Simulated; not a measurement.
**Single-point calculation, with input and output: C2H10F2Si**

System: C2H10F2Si.
Method: RKS PBE0-D4/def2-TZVPP.

The geometry is the product side of a reaction. The reaction was set up to form Si1–F7, H6–F9 and H2–H8 and to break Si1–H2, H6–F7 and H8–F9 (atoms counted from 1 in the order of the input); sticks are drawn by distance alone. The geometry comes from this level: PBE0-D4/def2-TZVP.

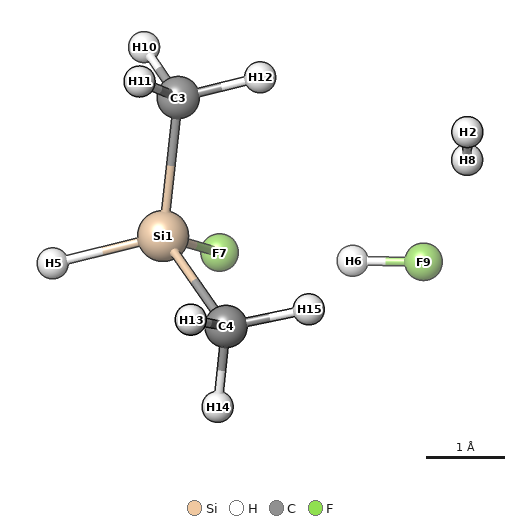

Fig. 1: The structure (ball-and-stick view, seen on its broad side; atoms are numbered from 1 in the order of the input). Bond lengths as drawn: C–H 1.09 Å, C–Si 1.85 Å, F–H 0.93 Å, F–Si 1.63 Å, H–H 0.75 Å and H–Si 1.48 Å.

**The input**
```yaml
crystal:
  periodic: [false, false, false]
  atoms:
    - {symbol: Si, position_ang: [-0.444985, 0.306412, -1.127059]}
    - {symbol: H, position_ang: [0.676431, -0.969101, 2.896690]}
    - {symbol: C, position_ang: [-1.799189, -0.197735, 0.030330]}
    - {symbol: C, position_ang: [1.031529, -0.808895, -1.082265]}
    - {symbol: H, position_ang: [-0.950283, 0.499337, -2.509984]}
    - {symbol: H, position_ang: [1.095424, 1.946752, 0.708877]}
    - {symbol: F, position_ang: [0.063259, 1.787651, -0.658024]}
    - {symbol: H, position_ang: [0.940687, -0.301508, 2.687398]}
    - {symbol: F, position_ang: [1.620367, 1.798295, 1.464750]}
    - {symbol: H, position_ang: [-2.620479, 0.522061, 0.013468]}
    - {symbol: H, position_ang: [-2.200132, -1.173496, -0.258019]}
    - {symbol: H, position_ang: [-1.426758, -0.274010, 1.054777]}
    - {symbol: H, position_ang: [0.755729, -1.818545, -1.399055]}
    - {symbol: H, position_ang: [1.816693, -0.448575, -1.750662]}
    - {symbol: H, position_ang: [1.441907, -0.868543, -0.071222]}
basis:
  gaussian: {orbitals: def2-TZVPP}
hamiltonian: {xc: pbe0, dispersion: d4}
output: {orbitals: {seedname: orbitals}}
```

Run on 8 threads of Arm Neoverse N1, 23 GiB of memory available, shared host.

Launched with:
```bash
dft run in.yaml --threads 8 --pin off --events-out ev --progress --plain --max-ram 19148MiB
```

**What the program printed**
```
Functional definition: PBE0
  name "PBE0"
  cite "Adamo & Barone, J. Chem. Phys. 110, 6158 (1999) doi:10.1063/1.478522"
  cite "Perdew, Burke & Ernzerhof, Phys. Rev. Lett. 77, 3865 (1996) doi:10.1103/PhysRevLett.77.3865"
  parent pbe
  parameter a = 0.25
  parameter kappa = 0.804
  parameter beta = 0.06672455060314922
  exchange = (1 - a)*pbe_x(kappa = kappa, mu = beta*pi^2/3) + a*exact_x
  correlation = pbe_c(beta = beta)
1553 factors; their error is unknown
mean field evaluation 1: about -15532.0660 eV, gradient 7.5e1 eV
mean field evaluation 2: about -15528.9282 eV, gradient 8.3e1 eV
mean field evaluation 4: about -15542.8445 eV, gradient 3.3e0 eV
mean field evaluation 8: about -15542.8948 eV, gradient 6.7e-2 eV
mean field -15542.89484350 eV, -571.1908501463 hartree, gradient 8.5e-5 eV, S^2 0.000000; 0 other end points of the search recorded, 0 dependent functions left out
reference -15542.89487839 eV, -571.1908514283 hartree; 27, 27 occupied and 279, 279 virtual orbitals, 1553 factors
Total energy: -15543.10235856 eV, -571.1984761839 hartree
```

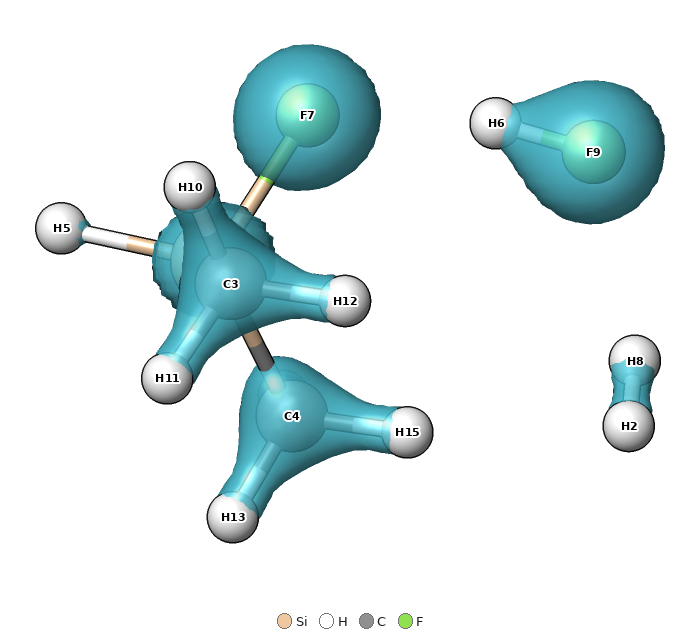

Fig. 2: Isosurface of the total electron density at 1.5 e/Å³ (cyan), seen from the side. At this value the surface falls into seven separate pieces. It is pinched off along the F···H (1.72 Å), Si–F (1.63 Å) and C–Si (1.85 Å) contacts. On the grid the lowest density along these lines, outside the cores, is 0.24 e/Å³ (F···H, 1.72 Å), 0.9 e/Å³ (Si–F, 1.63 Å), 0.87 e/Å³ (C–Si, 1.85 Å) and 1.8 e/Å³ (H–H, 0.75 Å).

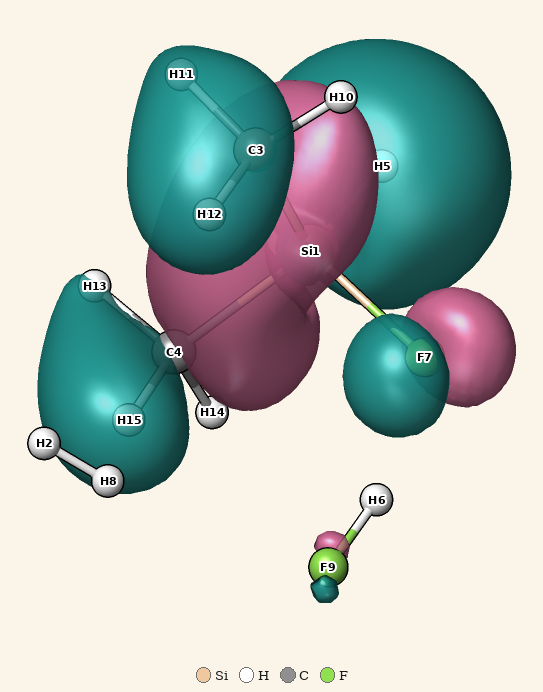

Fig. 3: The HOMO−1 at ±0.08 Å⁻³ᐟ² (teal and pink are the two phases), seen at an oblique angle. Its weight (Hirshfeld) is mainly on H5 (30 %), Si1 (30 %), C3 (15 %) and C4 (10 %). Its energy is −9.36 eV.

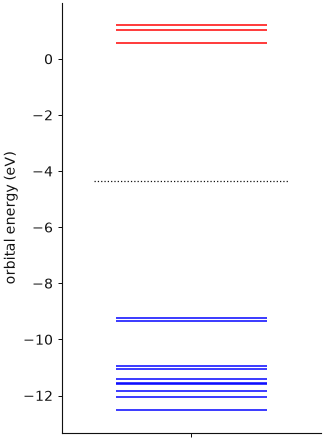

Fig. 4: Orbital energies near the frontier; the dotted line parts filled from empty levels, and levels within 0.02 eV of each other stand side by side. Highest filled −9.25 eV, lowest empty 0.57 eV, 9.82 eV apart.

**Results in brief**

| quantity | value |
| --- | --- |
| outcome | converged |
| total energy | −15543.1024 eV |
| mean-field energy | −15542.8949 eV |
| dispersion energy | −0.2075 eV |
| SCF solution under orbital rotations | stable |
| HOMO | −9.25 eV |
| LUMO | 0.57 eV |
| wall time | 3.4 s (CPU time 23 s) |
| peak memory | 0.84 GiB |
